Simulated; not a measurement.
Geometry relaxation of La4ClO6 (part 5 of 5)

La4ClO6 (slab, 22 atoms in the cell); DFT LDA, scalar-relativistic, plane waves, PAW, PAW set soft_1, no spin polarisation; cutoff 420 eV, 2×2×1 k-mesh, Gaussian smearing of 0.02 eV. The structure derives from an entry of the Crystallography Open Database. The input holds or restrains some coordinates. It belongs to a series of runs on one base structure; here: end point A relaxed.

Geometry of the input (Å; fractional positions):
```
7.8600  0.0000  0.0000
-3.9300  6.8070  0.0000
0.0000  0.0000  16.5900
La 0.1667  0.3333  0.1525
La 0.3333  0.1667  0.3370
O  0.1250  0.1250  0.0603
O  0.3750  0.0000  0.0603
O  -0.0000  0.3750  0.0603
La 0.1667  0.8333  0.1525
La 0.3333  0.6667  0.3370
O  0.1250  0.6250  0.0603
O  0.3750  0.5000  0.0603
O  -0.0000  0.8750  0.0603
La 0.6667  0.3333  0.1525
La 0.8333  0.1667  0.3370
O  0.6250  0.1250  0.0603
O  0.8750  0.0000  0.0603
O  0.5000  0.3750  0.0603
La 0.6667  0.8333  0.1525
La 0.8333  0.6667  0.3370
O  0.6250  0.6250  0.0603
O  0.8750  0.5000  0.0603
O  0.5000  0.8750  0.0603
Cl 0.1694  0.3390  0.6022
Cl 0.3194  0.1951  0.6052
```

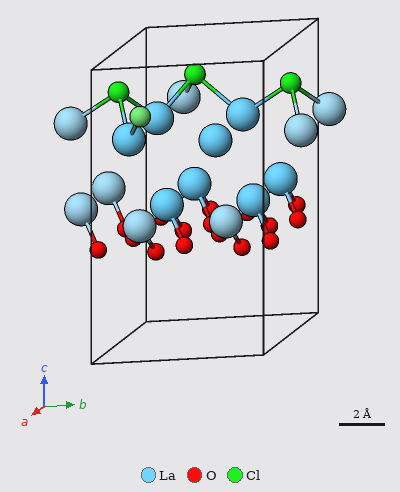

Fig. 1: The geometry at step 27 of the log (ball-and-stick view of the cell of the calculation, with the vacuum cut short, seen slightly off an axis; neighbours outside the cell are drawn fainter).

### Key numbers

- outcome: converged under the restraints of the input
- electrons treated: 174
- free energy: −57333.0047 eV
- Fermi energy: 1.880 eV
- final volume: 887.61 Å³
- largest force (length of the vector) at the end, held atoms and coordinates included: 1.889 eV/Å
- hardware: 2 threads of Arm Neoverse V2, 24 GiB of memory available, shared host
- wall time: 5.6 min (CPU time 11 min)
- peak memory: 1.6 GiB

### Remarks

Warnings of the run: the PAW datasets were made with another functional; the exchange-correlation potential is rough where the density is thin.
